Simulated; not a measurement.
## B_i (void) in ZnS (F-43m), charge +1

How does the lattice of ZnS (F-43m) respond to B_i (void) at charge +1, and which states lie at the filling edge? The model is a cell of 54 host atoms with 1 B put in.

Program: an electronic-structure code. Level of theory: plane-wave PAW DFT, r2SCAN; relaxation and single points of a defect supercell at fixed charge in a uniform background. Results are calculated unless marked as measured.

### 1. Set-up

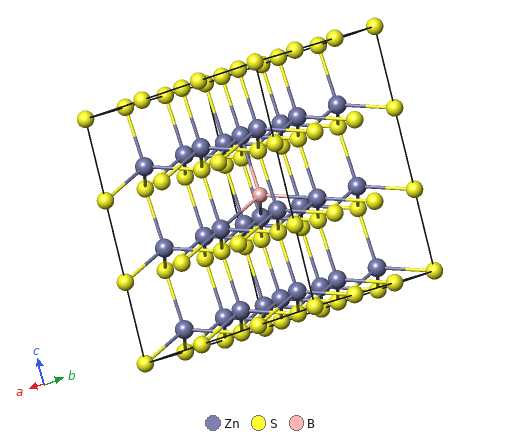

The starting structure, seen slightly off an axis (zinc blue, sulfur yellow, boron pink). Bonds to atoms that aren't drawn are left out. Some periodic images of atoms are drawn too.

The cell holds 55 atoms: 27 Zn, 27 S and 1 B. Cell: a = 11.435 Å, b = 11.435 Å, c = 11.435 Å, α = 60.0°, β = 60.0°, γ = 60.0°. It derives from ZnS (space group F-43m). Nearest the centre at fractional (0.083, 0.750, 0.750): B55 at 0.00 Å, Zn17 at 2.33 Å, Zn13 at 2.33 Å, Zn5 at 2.33 Å, Zn35 at 2.33 Å, S52 at 2.70 Å, S48 at 2.70 Å, S54 at 2.70 Å. The cell carries charge +1.

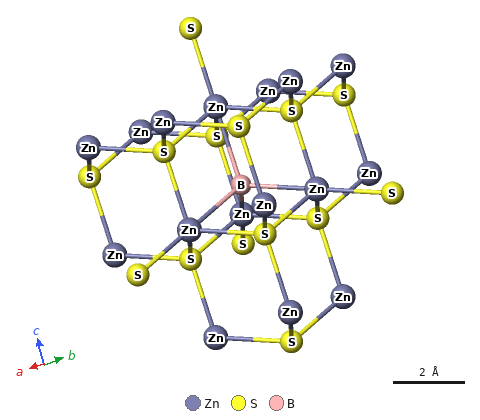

The atoms within 5 Å of the centre.

Screening for the image-charge correction: ε∞ = 6.09, ε0 = 9.21, computed on the host (DFPT, PBEsol, on the r2SCAN cell), and a cell off the functional's own equilibrium shifts the ionic part.

The cell's shortest repeat is 11.4 Å.

### 2. Relaxing the atoms, r2SCAN

Each atom starts 0.05 Å or so off its site in a random direction: a symmetric start keeps its symmetry, and would miss off-centre moves and Jahn–Teller distortions. Forces are taken at one point at (¼, ¼, ¼). The cell holds 1 electron fewer than the neutral one, with a uniform background that keeps it neutral on the whole.

Input file qp1.relax/input.yaml:

```yaml
crystal:
  lattice:
    - [0.0, 8.08548368, 8.08548368]
    - [8.08548368, 0.0, 8.08548368]
    - [8.08548368, 8.08548368, 0.0]
  atoms:
    - { symbol: Zn, position: [0.0, 0.0, 0.0] }
    - { symbol: S, position: [0.25, 0.25, 0.25] }
    - { symbol: Zn, position: [0.0, 0.0, 0.33333333] }
    - { symbol: S, position: [0.25, 0.25, 0.58333333] }
    - { symbol: Zn, position: [0.0, 0.0, 0.66666667] }
    - { symbol: S, position: [0.25, 0.25, 0.91666667] }
    - { symbol: Zn, position: [0.0, 0.33333333, 0.0] }
    - { symbol: S, position: [0.25, 0.58333333, 0.25] }
    - { symbol: Zn, position: [0.0, 0.33333333, 0.33333333] }
    - { symbol: S, position: [0.25, 0.58333333, 0.58333333] }
    - { symbol: Zn, position: [0.0, 0.33333333, 0.66666667] }
    - { symbol: S, position: [0.25, 0.58333333, 0.91666667] }
    - { symbol: Zn, position: [0.0, 0.66666667, 0.0] }
    - { symbol: S, position: [0.25, 0.91666667, 0.25] }
    - { symbol: Zn, position: [0.0, 0.66666667, 0.33333333] }
    - { symbol: S, position: [0.25, 0.91666667, 0.58333333] }
    - { symbol: Zn, position: [0.0, 0.66666667, 0.66666667] }
    - { symbol: S, position: [0.25, 0.91666667, 0.91666667] }
    - { symbol: Zn, position: [0.33333333, 0.0, 0.0] }
    - { symbol: S, position: [0.58333333, 0.25, 0.25] }
    - { symbol: Zn, position: [0.33333333, 0.0, 0.33333333] }
    - { symbol: S, position: [0.58333333, 0.25, 0.58333333] }
    - { symbol: Zn, position: [0.33333333, 0.0, 0.66666667] }
    - { symbol: S, position: [0.58333333, 0.25, 0.91666667] }
    - { symbol: Zn, position: [0.33333333, 0.33333333, 0.0] }
    - { symbol: S, position: [0.58333333, 0.58333333, 0.25] }
    - { symbol: Zn, position: [0.33333333, 0.33333333, 0.33333333] }
    - { symbol: S, position: [0.58333333, 0.58333333, 0.58333333] }
    - { symbol: Zn, position: [0.33333333, 0.33333333, 0.66666667] }
    - { symbol: S, position: [0.58333333, 0.58333333, 0.91666667] }
    - { symbol: Zn, position: [0.33333333, 0.66666667, 0.0] }
    - { symbol: S, position: [0.58333333, 0.91666667, 0.25] }
    - { symbol: Zn, position: [0.33333333, 0.66666667, 0.33333333] }
    - { symbol: S, position: [0.58333333, 0.91666667, 0.58333333] }
    - { symbol: Zn, position: [0.33333333, 0.66666667, 0.66666667] }
    - { symbol: S, position: [0.58333333, 0.91666667, 0.91666667] }
    - { symbol: Zn, position: [0.66666667, 0.0, 0.0] }
    - { symbol: S, position: [0.91666667, 0.25, 0.25] }
    - { symbol: Zn, position: [0.66666667, 0.0, 0.33333333] }
    - { symbol: S, position: [0.91666667, 0.25, 0.58333333] }
    - { symbol: Zn, position: [0.66666667, 0.0, 0.66666667] }
    - { symbol: S, position: [0.91666667, 0.25, 0.91666667] }
    - { symbol: Zn, position: [0.66666667, 0.33333333, 0.0] }
    - { symbol: S, position: [0.91666667, 0.58333333, 0.25] }
    - { symbol: Zn, position: [0.66666667, 0.33333333, 0.33333333] }
    - { symbol: S, position: [0.91666667, 0.58333333, 0.58333333] }
    - { symbol: Zn, position: [0.66666667, 0.33333333, 0.66666667] }
    - { symbol: S, position: [0.91666667, 0.58333333, 0.91666667] }
    - { symbol: Zn, position: [0.66666667, 0.66666667, 0.0] }
    - { symbol: S, position: [0.91666667, 0.91666667, 0.25] }
    - { symbol: Zn, position: [0.66666667, 0.66666667, 0.33333333] }
    - { symbol: S, position: [0.91666667, 0.91666667, 0.58333333] }
    - { symbol: Zn, position: [0.66666667, 0.66666667, 0.66666667] }
    - { symbol: S, position: [0.91666667, 0.91666667, 0.91666667] }
    - { symbol: B, position: [0.083333, 0.75, 0.75] }
  host:
    repeats: [3, 3, 3]
    atoms:
      - { symbol: Zn, position: [0.0, 0.0, 0.0] }
      - { symbol: S, position: [0.75, 0.75, 0.75] }
total_charge: 1
basis:
  ecutwfc: 500
  xc_grid: 2
hamiltonian:
  xc: r2scan
  pseudopotentials: { kind: paw, paw: { folder: soft_1 } }
kpoints:
  mp_grid: { grid: [1, 1, 1], shift: [0.25, 0.25, 0.25] }
scf:
  occupations: { method: fixed }
  max_iter: 100
output:
  forces: true
  charged_corrections:
    epsilon: 6.09
    static_epsilon: 9.21
    defect_position: [0.083333, 0.75, 0.75]
relax:
  f_tol: 0.02
  max_steps: 80
  random_displacement: { amplitude: 0.05, seed: 3402 }
checkpoint:
  write: "../qp1.relax.run"
  compress: false
  write_wavefunctions: true
  write_every: 100000
```

Started as:

```bash
> dft run input.yaml --threads 4 --pin off --max-ram 15073MiB --backend cpu --events-out ev --progress --plain --runs-dir out
```

Numbers of over 12 decimals in the logs are rounded to 6 here.

The program printed:

```text
[... repeated set-up lines and file paths are left out, and long positions are rounded to six places ...]
Engine: dft, x86_64-unknown-linux-gnu
Pseudopotentials: kind: paw
Pseudopotential: Zn, paw, valence charge 12, recommended cutoff 500 eV (meta_gga), soft_1/Zn.paw
Pseudopotential: S, paw, valence charge 6, recommended cutoff 500 eV (meta_gga), soft_1/S.paw
Pseudopotential: B, paw, valence charge 3, recommended cutoff 500 eV (meta_gga), soft_1/B.paw
Functional definition: r2SCAN
  parameter k0 = 0.174
  parameter k1 = 0.065
  parameter a1 = 4.9479
  exchange = r2scan_x(k0 = k0, k1 = k1, a1 = a1)
  correlation = r2scan_c
Crystal: 55 atoms, lattice volume = 1057.178 Å³
Basis set: ecut = 500 eV, 26813 PW (Γ), exchange–correlation on 180×180×180 points (8 copies of the dense FFT grid, shifted against one another)
Bands: 299, of which v1, the nominal top of the filled ones, is band 244 counted from 1 (243 counted from 0)
Symmetry: 1 space group operations
k-points: 1
Non-local potential: Zn, projectors of the file, l = 0: 2, l = 1: 2, l = 2: 3, l = 3: 1
Non-local potential: S, projectors of the file, l = 0: 2, l = 1: 2, l = 2: 1
Non-local potential: B, projectors of the file, l = 0: 2, l = 1: 2, l = 2: 1
PAW form: soft (Blöchl's): semilocal exchange-correlation on the pseudo side does not see the compensation charge
PAW frozen core: Zn, regenerated for the run's functional (the file was generated under x = pbe(κ = 0.804, μ = 0.219515), c = pbe(β = 0.066725))
PAW frozen core: S, regenerated for the run's functional (the file was generated under x = pbe(κ = 0.804, μ = 0.219515), c = pbe(β = 0.066725))
PAW frozen core: B, regenerated for the run's functional (the file was generated under x = pbe(κ = 0.804, μ = 0.219515), c = pbe(β = 0.066725))
PAW one-centre angular grid: Zn, 590 points (default); XC on 160 Gauss nodes
PAW one-centre angular grid: S, 302 points (default); XC on 160 Gauss nodes
PAW one-centre angular grid: B, 302 points (default); XC on 223 of its mesh's 2233 points in the sphere
Initial density: superposition of atomic densities (chi_scale 0.1, normalization cell, long waves kept (reshape's long-wave potential 0.03 eV rms))
Initial wavefunctions: pseudopotential atomic-orbital guess
Functional: x = r2scan, c = r2scan; τ floored in thin density (d = 2e-4 eV/Å³)
SCF iter   1: F=—  HF=-114461.101834 eV  |F-HF|=—  |Δ(HF+E_count)|=         —  Δρ=6.10e-2  dr2=2.10e1  dr2_τ=3.97e-1  ethr=3.10e-3  ⟨swp⟩=5.0  Hψ=1089  notcnv=0  defer=52
preconditioner: auto → Resta (q_TF=auto, 2.398 Å⁻¹)  ε∞=5.5  [insulator: Δε(μ)=2.531 eV  Ē_g=11.944 eV  n_scr=258 (ndim 8)  ℏωp=25.2 eV  f_vac=0.000  ε∞_Penn≈5.5]
SCF iter   2: F=—  HF=-114457.982045 eV  |F-HF|=—  |Δ(HF+E_count)|=    3.12e0  Δρ=1.86e-2  dr2=3.10e0  dr2_τ=5.23e-2  ethr=3.10e-3  ⟨swp⟩=2.0  Hψ=545  notcnv=0  defer=52
SCF iter   3: F=—  HF=-114457.980037 eV  |F-HF|=—  |Δ(HF+E_count)|=   2.01e-3  Δρ=1.36e-2  dr2=1.43e0  dr2_τ=1.24e-2  ethr=6.35e-4  ⟨swp⟩=2.0  Hψ=545  notcnv=0  defer=52
SCF iter   4: F=—  HF=-114457.993622 eV  |F-HF|=—  |Δ(HF+E_count)|=   1.36e-2  Δρ=4.50e-3  dr2=1.33e-1  dr2_τ=1.30e-3  ethr=2.92e-4  ⟨swp⟩=2.0  Hψ=466  notcnv=0  defer=53
SCF iter   5: F=—  HF=-114458.027069 eV  |F-HF|=—  |Δ(HF+E_count)|=   3.34e-2  Δρ=2.27e-3  dr2=2.80e-2  dr2_τ=4.92e-4  ethr=2.72e-5  ⟨swp⟩=3.0  Hψ=547  notcnv=0  defer=53
SCF iter   6: F=—  HF=-114458.016517 eV  |F-HF|=—  |Δ(HF+E_count)|=   1.06e-2  Δρ=8.81e-4  dr2=4.05e-3  dr2_τ=6.21e-5  ethr=5.75e-6  ⟨swp⟩=3.0  Hψ=468  notcnv=0  defer=53
SCF iter   7: F=—  HF=-114458.018334 eV  |F-HF|=—  |Δ(HF+E_count)|=   1.82e-3  Δρ=2.05e-4  dr2=4.26e-4  dr2_τ=8.25e-6  ethr=8.30e-7  ⟨swp⟩=2.0  Hψ=404  notcnv=0  defer=53
SCF iter   8: F=—  HF=-114458.018580 eV  |F-HF|=—  |Δ(HF+E_count)|=   2.46e-4  Δρ=5.76e-5  dr2=2.42e-5  dr2_τ=4.93e-7  ethr=8.73e-8  ⟨swp⟩=2.0  Hψ=492  notcnv=0  defer=53
SCF iter   9: F=—  HF=-114458.018600 eV  |F-HF|=—  |Δ(HF+E_count)|=   1.93e-5  Δρ=5.81e-5  dr2=1.82e-5  dr2_τ=1.77e-7  ethr=2.05e-9  ⟨swp⟩=6.0  Hψ=1260  notcnv=0
SCF iter  10: F=-114458.018590 eV  HF=-114458.018591 eV  |F-HF|=2.49e-7  |Δ(HF+E_count)|=   8.80e-6  Δρ=9.18e-6  dr2=6.94e-7  dr2_τ=2.60e-8  ethr=2.05e-9  ⟨swp⟩=3.0  Hψ=1150  notcnv=0
SCF 1 converged in 10 iterations: F = -114458.018590 eV  dr2 = 6.94e-7
  greatest PAW one-centre occupation: 0.984 electrons in one spin orbital (limit 2), on the Zn atom at site 16 (counted from 0), in its partial waves of l = 2
relax step   1: F+E_penalty+E_count = -114458.01859049 eV  Δ(F+E_penalty+E_count) = +0.000e0 eV  max|allowed force component| = 7.536e-1 eV/Å  Δτ_max = 0.0000 Å  (10 SCF iters, dr2 threshold 1.00e-5 eV, accepted)
[... the SCF cycles and remarks between the steps are left out from here to the last step ...]
relax step   2: F+E_penalty+E_count = -114458.56906047 eV  Δ(F+E_penalty+E_count) = -5.505e-1 eV  max|allowed force component| = 3.839e-1 eV/Å  Δτ_max = 0.0466 Å  (6 SCF iters, dr2 threshold 3.55e-5 eV, accepted)
relax step   3: F+E_penalty+E_count = -114458.79732619 eV  Δ(F+E_penalty+E_count) = -2.283e-1 eV  max|allowed force component| = 2.241e-1 eV/Å  Δτ_max = 0.2000 Å  (7 SCF iters, dr2 threshold 9.21e-6 eV, accepted)
relax step   4: F+E_penalty+E_count = -114458.83321000 eV  Δ(F+E_penalty+E_count) = -3.588e-2 eV  max|allowed force component| = 2.358e-1 eV/Å  Δτ_max = 0.0639 Å  (6 SCF iters, dr2 threshold 1.30e-5 eV, accepted)
relax step   5: F+E_penalty+E_count = -114458.95061377 eV  Δ(F+E_penalty+E_count) = -1.174e-1 eV  max|allowed force component| = 2.942e-1 eV/Å  Δτ_max = 0.1970 Å  (7 SCF iters, dr2 threshold 1.89e-5 eV, accepted)
relax step   6: F+E_penalty+E_count = -114459.02909731 eV  Δ(F+E_penalty+E_count) = -7.848e-2 eV  max|allowed force component| = 1.046e0 eV/Å  Δτ_max = 0.1954 Å  (6 SCF iters, dr2 threshold 8.66e-5 eV, accepted)
relax step   7: F+E_penalty+E_count = -114459.13798308 eV  Δ(F+E_penalty+E_count) = -1.089e-1 eV  max|allowed force component| = 2.074e-1 eV/Å  Δτ_max = 0.0654 Å  (6 SCF iters, dr2 threshold 1.00e-4 eV, accepted)
relax step   8: F+E_penalty+E_count = -114459.20701693 eV  Δ(F+E_penalty+E_count) = -6.903e-2 eV  max|allowed force component| = 1.555e-1 eV/Å  Δτ_max = 0.1275 Å  (8 SCF iters, dr2 threshold 2.69e-6 eV, accepted)
relax step   9: F+E_penalty+E_count = -114459.20926285 eV  Δ(F+E_penalty+E_count) = -2.246e-3 eV  max|allowed force component| = 4.195e-1 eV/Å  Δτ_max = 0.1870 Å  (9 SCF iters, dr2 threshold 1.51e-6 eV, accepted)
relax step  10: F+E_penalty+E_count = -114459.22941889 eV  Δ(F+E_penalty+E_count) = -2.016e-2 eV  max|allowed force component| = 1.809e-1 eV/Å  Δτ_max = 0.1247 Å  (6 SCF iters, dr2 threshold 9.89e-5 eV, accepted)
relax step  11: F+E_penalty+E_count = -114459.24903392 eV  Δ(F+E_penalty+E_count) = -1.962e-2 eV  max|allowed force component| = 1.354e-1 eV/Å  Δτ_max = 0.0643 Å  (6 SCF iters, dr2 threshold 6.09e-6 eV, accepted)
relax step  12: F+E_penalty+E_count = -114459.26000418 eV  Δ(F+E_penalty+E_count) = -1.097e-2 eV  max|allowed force component| = 1.042e-1 eV/Å  Δτ_max = 0.0910 Å  (7 SCF iters, dr2 threshold 3.41e-6 eV, accepted)
relax step  13: F+E_penalty+E_count = -114459.26710161 eV  Δ(F+E_penalty+E_count) = -7.097e-3 eV  max|allowed force component| = 1.054e-1 eV/Å  Δτ_max = 0.1720 Å  (7 SCF iters, dr2 threshold 6.09e-6 eV, accepted)
relax step  14: F+E_penalty+E_count = -114459.27433859 eV  Δ(F+E_penalty+E_count) = -7.237e-3 eV  max|allowed force component| = 3.302e-2 eV/Å  Δτ_max = 0.0844 Å  (6 SCF iters, dr2 threshold 6.59e-6 eV, accepted)
relax step  15: F+E_penalty+E_count = -114459.27683503 eV  Δ(F+E_penalty+E_count) = -2.496e-3 eV  max|allowed force component| = 2.483e-2 eV/Å  Δτ_max = 0.0696 Å  (9 SCF iters, accepted)
relax step  16: F+E_penalty+E_count = -114459.27766574 eV  Δ(F+E_penalty+E_count) = -8.307e-4 eV  max|allowed force component| = 2.361e-2 eV/Å  Δτ_max = 0.0258 Å  (7 SCF iters, accepted)
relax step  17: F+E_penalty+E_count = -114459.27851363 eV  Δ(F+E_penalty+E_count) = -8.479e-4 eV  max|allowed force component| = 2.983e-2 eV/Å  Δτ_max = 0.0242 Å  (7 SCF iters, accepted)
relax step  18: F+E_penalty+E_count = -114459.27885116 eV  Δ(F+E_penalty+E_count) = -3.375e-4 eV  max|allowed force component| = 4.668e-2 eV/Å  Δτ_max = 0.0839 Å  (7 SCF iters, dr2 threshold 8.05e-7 eV, accepted)
relax step  19: F+E_penalty+E_count = -114459.28001473 eV  Δ(F+E_penalty+E_count) = -1.164e-3 eV  max|allowed force component| = 1.483e-2 eV/Å  Δτ_max = 0.0426 Å  (6 SCF iters, dr2 threshold 2.18e-6 eV, accepted)
iter 1 solved again at ethr=9.42e-11 eV; its pass at ethr=3.10e-3 eV (dr2=4.59e-7 eV) is discarded
SCF iter   1: F=—  HF=-114459.280015 eV  |F-HF|=—  |Δ(HF+E_count)|=         —  Δρ=5.10e-6  dr2=4.59e-7  dr2_τ=1.49e-8  ethr=9.42e-11  ⟨swp⟩=1.0  Hψ=755  notcnv=0  defer=52
SCF iter   2: F=—  HF=-114459.280015 eV  |F-HF|=—  |Δ(HF+E_count)|=   4.51e-8  Δρ=3.48e-6  dr2=2.11e-7  dr2_τ=1.68e-9  ethr=9.41e-11  ⟨swp⟩=2.0  Hψ=464  notcnv=0  defer=52
SCF iter   3: F=-114459.280015 eV  HF=-114459.280015 eV  |F-HF|=7.79e-8  |Δ(HF+E_count)|=   7.56e-8  Δρ=2.95e-6  dr2=5.39e-8  dr2_τ=7.63e-10  ethr=2.05e-11  ⟨swp⟩=5.0  Hψ=1252  notcnv=0
SCF 20 converged in 3 iterations: F = -114459.280015 eV  dr2 = 5.39e-8
relax step  20: F+E_penalty+E_count = -114459.28001480 eV  Δ(F+E_penalty+E_count) = -6.758e-8 eV  max|allowed force component| = 1.484e-2 eV/Å  Δτ_max = 0.0000 Å  (3 SCF iters, accepted)
NSCF: frozen V_eff on 1 k-points
the band table was solved once a step of the walk had ended and its energy, with any forces and stress, was formed, with the checks that follow a solve (1363 applications of the Hamiltonian). They found nothing against the state; [...]
iter 1 solved again at ethr=1.11e-11 eV; its pass at ethr=3.10e-3 eV (dr2=5.44e-8 eV) is discarded
SCF iter   1: F=—  HF=-114459.280015 eV  |F-HF|=—  |Δ(HF+E_count)|=         —  Δρ=2.95e-6  dr2=5.39e-8  dr2_τ=7.62e-10  ethr=1.11e-11  ⟨swp⟩=1.0  Hψ=830  notcnv=0
SCF iter   2: F=-114459.280015 eV  HF=-114459.280015 eV  |F-HF|=9.11e-9  |Δ(HF+E_count)|=   1.94e-8  Δρ=1.11e-6  dr2=1.19e-8  dr2_τ=2.80e-10  ethr=1.10e-11  ⟨swp⟩=5.0  Hψ=1020  notcnv=0
SCF 21 converged in 2 iterations: F = -114459.280015 eV  dr2 = 1.19e-8
NSCF: frozen V_eff on 1 k-points
the band table was solved once a step of the walk had ended and its energy, with any forces and stress, was formed, with the checks that follow a solve (917 applications of the Hamiltonian). They found nothing against the state; [...]
SCF converged after 2 iterations
Free energy (F): -114459.280015 eV
Harris-Foulkes:  -114459.280015 eV  (|F-HF|=9.11e-9)
Internal energy: -114459.280015 eV  (E = F + TS)
E sigma→0 (E₀):  -114459.280015 eV
Fermi energy:    5.787357 eV
--- Per-component energies (eV) ---
  E_band       = 0.972599
  E_kinetic    = 6844.217490
  E_local      = -61353.335394  (includes V_loc(G=0)·N_el)
  E_nonlocal   = 23247.180539
  E_hartree    = 23476.235211
  E_xc         = -4180.806785
  E_vxc        = -3823.200349  (∫ρ·V_xc dr)
  E_paw        = -68477.701514  (= ΣΔE_a)
  E_vpaw       = -12051.645224  (= ΣTr[D̂ρ^β])
  E_aug_tail   = 0.001940  (compensation charges beyond the density's cutoff)
  E_vtau       = 185.274422  (kinetic-family band-sum trace: ∫τ·v_τ [+ j·A + Jᵃ·Aᵃ] dr)
  E_ewald      = -34007.158703
  E_core_change = -7.912799  (= ΣΔE_core)
  E_smearing   = -0.000000  (= −TS)
  E_closure    = 0.000000  (closes the sum)
  E_deformation_potential = 12.044097  (in the stress; not in F)
  Σ components = -114459.280015   (vs F -114459.280015, Δ=0.00e0)
--- Forces (eV/Å), atoms counted from 1 ---
  atom   1  Zn    -0.00014585    -0.00541270     0.00352500
  atom   2  S      0.00391189     0.00225038    -0.00100431
  [... 2 atoms left out ...]
  atom   5  Zn    -0.00488610     0.01053111    -0.00902261
  [... 4 atoms left out ...]
  atom  10  S     -0.00484240    -0.00109642    -0.00501934
  [... 2 atoms left out ...]
  atom  13  Zn    -0.00074547     0.00055845     0.00319676
  [... 2 atoms left out ...]
  atom  16  S      0.00530901    -0.00396884    -0.00078814
  atom  17  Zn     0.00423412     0.00759712     0.00393219
  [... 17 atoms left out ...]
  atom  35  Zn     0.00112762     0.00115198     0.00208942
  [... 12 atoms left out ...]
  atom  48  S     -0.00417553     0.00024886    -0.00369714
  [... 3 atoms left out ...]
  atom  52  S      0.00435232     0.01345893     0.00419584
  [... 1 atom left out ...]
  atom  54  S     -0.00333773    -0.00481255     0.00677270
  atom  55  B      0.00218563    -0.01484182    -0.00096239
  max |Σ_I F_I| component: 3.11e-4 eV/Å
--- Charged-cell corrections in eV (Makov–Payne, q = +1.000 e, ε = 9.210) ---
  F (periodic)     = -114459.280015  (uncorrected; the corrections below are reported, never added to it)
  E_corr1          = +0.221642  (monopole, q²α_M/2εL)
  F Makov-Payne    = -114459.058373  (F + E_corr1; no measured alignment; for a localised charge, not one spread in a band: unchecked)
  no potential alignment in this run, which stands beside a crystal: run the host's input off dft write-host-input, and read the two finished runs by dft place-levels (neither reads a slab, a wire or a sheet, whose cell leaves a vacuum)
--- Band table (eV) ---
  k-point 0: bands = ["-8.7790", "-7.9277", "-7.5928", "-7.4582", [... 291 left out ...] "12.8472", "12.9007", "12.9930", "13.0012"]
--- Relaxed structure (20 steps of the walk, 20 accepted, 0 SCFs on fresh bases) ---
  F+E_penalty+E_count = -114459.28001480 eV   max|allowed force component| = 1.484e-2 eV/Å
  atoms:
    - { symbol: Zn, position: [-0.006778, 0.006661, 0.005284] }
    - { symbol: S, position: [0.246733, 0.258577, 0.244481] }
    [... 2 atoms left out ...]
    - { symbol: Zn, position: [0.026424, -0.067415, 0.692274] }
    [... 4 atoms left out ...]
    - { symbol: S, position: [0.251385, 0.584640, 0.575785] }
    [... 2 atoms left out ...]
    - { symbol: Zn, position: [-0.053319, 0.682768, 0.023712] }
    [... 2 atoms left out ...]
    - { symbol: S, position: [0.266017, 0.925351, 0.565838] }
    - { symbol: Zn, position: [-0.002376, 0.667465, 0.663562] }
    [... 17 atoms left out ...]
    - { symbol: Zn, position: [0.357492, 0.682874, 0.612679] }
    [... 12 atoms left out ...]
    - { symbol: S, position: [0.909840, 0.584701, 0.917355] }
    [... 3 atoms left out ...]
    - { symbol: S, position: [0.916713, 0.914641, 0.582608] }
    [... 1 atom left out ...]
    - { symbol: S, position: [0.899938, 0.925252, 0.931974] }
    - { symbol: B, position: [0.141914, 0.703566, 0.807888] }
```

It took 25 min on 4 threads of AMD EPYC 7571, shared host; peak memory 3 GiB.

(Part 1 of 2 ends here.)

[Logs are printed without paths, hosts, clocks, repeated set-up lines and the standing remarks that a program may print on its own settings, such as how far it seeks lower states.]

[Hosts, paths, dates, database ids (printed as entryN), source tags and the programs' standing remarks are cut or masked in the printed files.]

[A defect's name tells the site on which it was built; relaxed atoms can leave that site.]

[For some hosts the program warned that the k-mesh of the response run may be too coarse for force constants and the static dielectric constant; such warnings are not shown here.]
